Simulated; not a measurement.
# Single-point calculation, with input and output: Ge14H20 (charge +1)

- system: Ge14H20 (Ge14H20 off sphere), charge +1, multiplicity 2
- method: UKS PBE0-D4/def2-TZVP

The geometry comes from this level: PBE-D4/def2-SVP.

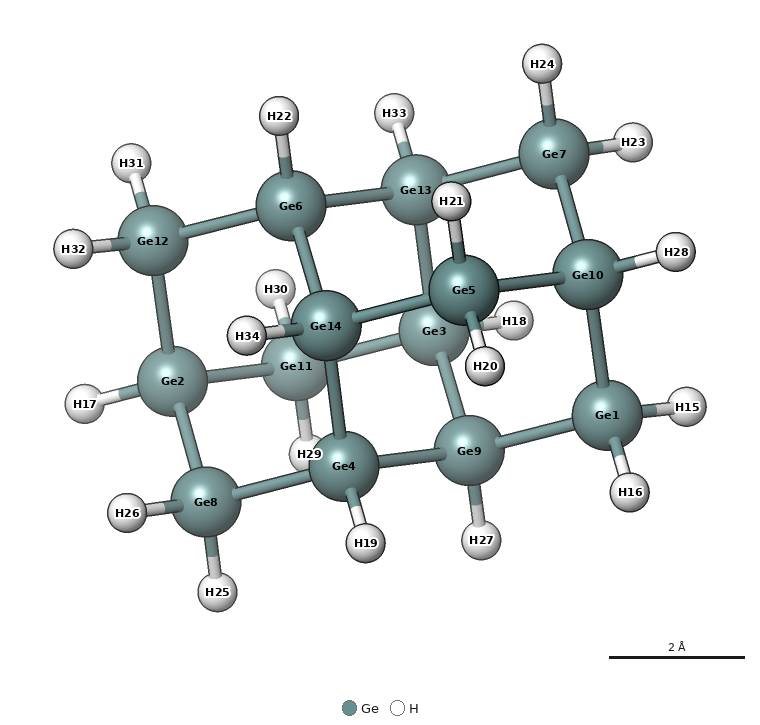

**Figure 1.** The structure as given in the input (ball-and-stick view, seen at a tilt; atoms are numbered from 1 in the order of the input). Sticks mark near contacts.

## Results in brief

| quantity | value |
| --- | --- |
| outcome | converged |
| total energy | −791484.1370 eV |
| mean-field energy | −791482.2814 eV |
| dispersion energy | −1.8556 eV |
| ⟨S²⟩ | 0.754 |
| SCF solution under orbital rotations | stable |
| HOMO (either spin) | −10.36 eV |
| LUMO (either spin) | −9.23 eV |
| hardware | 4 CPU threads and a GPU, shared host |
| wall time | 30 s (CPU time 37 s) |
| peak memory | 1.5 GiB |

## The input
```yaml
crystal:
  periodic: [false, false, false]
  atoms:
    - {symbol: Ge, position_ang: [0.713266, -3.542151, 0.713723]}
    - {symbol: Ge, position_ang: [-2.128474, 2.130681, -2.126263]}
    - {symbol: Ge, position_ang: [0.691312, -0.697605, -2.121618]}
    - {symbol: Ge, position_ang: [-2.123858, -0.695397, 0.697538]}
    - {symbol: Ge, position_ang: [0.717461, -0.719528, 3.539034]}
    - {symbol: Ge, position_ang: [0.695326, 2.120084, 0.697486]}
    - {symbol: Ge, position_ang: [3.540510, -0.715873, 0.711763]}
    - {symbol: Ge, position_ang: [-3.540826, 0.719333, -0.711556]}
    - {symbol: Ge, position_ang: [-0.700069, -2.123077, -0.694759]}
    - {symbol: Ge, position_ang: [2.129974, -2.131053, 2.124446]}
    - {symbol: Ge, position_ang: [-0.715369, 0.718451, -3.539525]}
    - {symbol: Ge, position_ang: [-0.711523, 3.541266, -0.715263]}
    - {symbol: Ge, position_ang: [2.118900, 0.694135, -0.696988]}
    - {symbol: Ge, position_ang: [-0.695317, 0.693431, 2.123929]}
    - {symbol: H, position_ang: [1.598089, -4.458299, -0.183482]}
    - {symbol: H, position_ang: [-0.180075, -4.456595, 1.604215]}
    - {symbol: H, position_ang: [-3.029574, 3.032917, -3.026999]}
    - {symbol: H, position_ang: [1.595990, -1.602928, -3.017339]}
    - {symbol: H, position_ang: [-3.021030, -1.599200, 1.602304]}
    - {symbol: H, position_ang: [-0.176826, -1.609072, 4.453491]}
    - {symbol: H, position_ang: [1.605654, 0.174515, 4.455036]}
    - {symbol: H, position_ang: [1.602975, 3.013503, 1.602110]}
    - {symbol: H, position_ang: [4.457375, -1.601560, -0.183817]}
    - {symbol: H, position_ang: [4.453702, 0.180241, 1.600740]}
    - {symbol: H, position_ang: [-4.460126, -0.172848, -1.598231]}
    - {symbol: H, position_ang: [-4.451948, 1.609369, 0.185656]}
    - {symbol: H, position_ang: [-1.606330, -3.018098, -1.599202]}
    - {symbol: H, position_ang: [3.031943, -3.033092, 3.024513]}
    - {symbol: H, position_ang: [-1.601940, -0.170693, -4.461769]}
    - {symbol: H, position_ang: [0.184946, 1.608559, -4.447525]}
    - {symbol: H, position_ang: [0.188373, 4.449233, -1.605828]}
    - {symbol: H, position_ang: [-1.595653, 4.463591, 0.176219]}
    - {symbol: H, position_ang: [3.011932, 1.599953, -1.603875]}
    - {symbol: H, position_ang: [-1.598807, 1.597806, 3.021835]}
basis:
  gaussian: {orbitals: def2-TZVP, fitting: {mean_field: def2-universal-jkfit}}
total_charge: 1
magnetization: {spin_polarized: true, initial_magnetization: 1}
hamiltonian: {xc: pbe0, dispersion: d4}
scf: {omitted_lower_state_checks: [starts]}
output: {orbitals: {seedname: orbitals}}
```

Command:
```bash
dft run in.yaml --threads 4 --pin off --events-out ev --progress --plain --max-ram 66560MiB --backend cuda --devices 0, --max-vram 37GiB
```

## Log
```
Functional definition: PBE0
  name "PBE0"
  cite "Adamo & Barone, J. Chem. Phys. 110, 6158 (1999) doi:10.1063/1.478522"
  cite "Perdew, Burke & Ernzerhof, Phys. Rev. Lett. 77, 3865 (1996) doi:10.1103/PhysRevLett.77.3865"
  parent pbe
  parameter a = 0.25
  parameter kappa = 0.804
  parameter beta = 0.06672455060314922
  exchange = (1 - a)*pbe_x(kappa = kappa, mu = beta*pi^2/3) + a*exact_x
  correlation = pbe_c(beta = beta)
these checks for a lower state are left out or cut short: starts
4084 factors; integrals over basis functions are off by at most 6.2e-1 eV
mean field evaluation 1: about -791480.2465 eV, gradient 3.5e1 eV
mean field evaluation 2: about -791480.8648 eV, gradient 3.4e1 eV
mean field evaluation 4: about -791482.2766 eV, gradient 2.3e0 eV
mean field evaluation 8: about -791482.2812 eV, gradient 1.2e-1 eV
mean field evaluation 16: about -791482.2813 eV, gradient 3.3e-4 eV
mean field -791482.28131389 eV, -29086.4373523264 hartree, gradient 1.1e-5 eV, S^2 0.753964; 0 other end points of the search recorded, 0 dependent functions left out
reference -791482.28138474 eV, -29086.4373549303 hartree; 234, 233 occupied and 558, 559 virtual orbitals, 4084 factors
Total energy: -791484.13696375 eV, -29086.5055462011 hartree
Checks for a lower state left out: starts
```

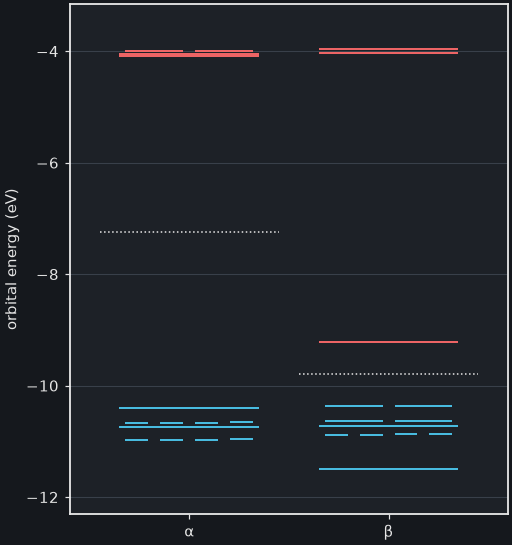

**Figure 2.** Orbital energies near the frontier for α and β spins; the dotted line parts filled from empty levels, and levels within 0.02 eV of each other stand side by side. α: highest filled −10.41 eV, lowest empty −4.09 eV, 6.32 eV apart; β: highest filled −10.36 eV, lowest empty −9.23 eV, 1.13 eV apart.
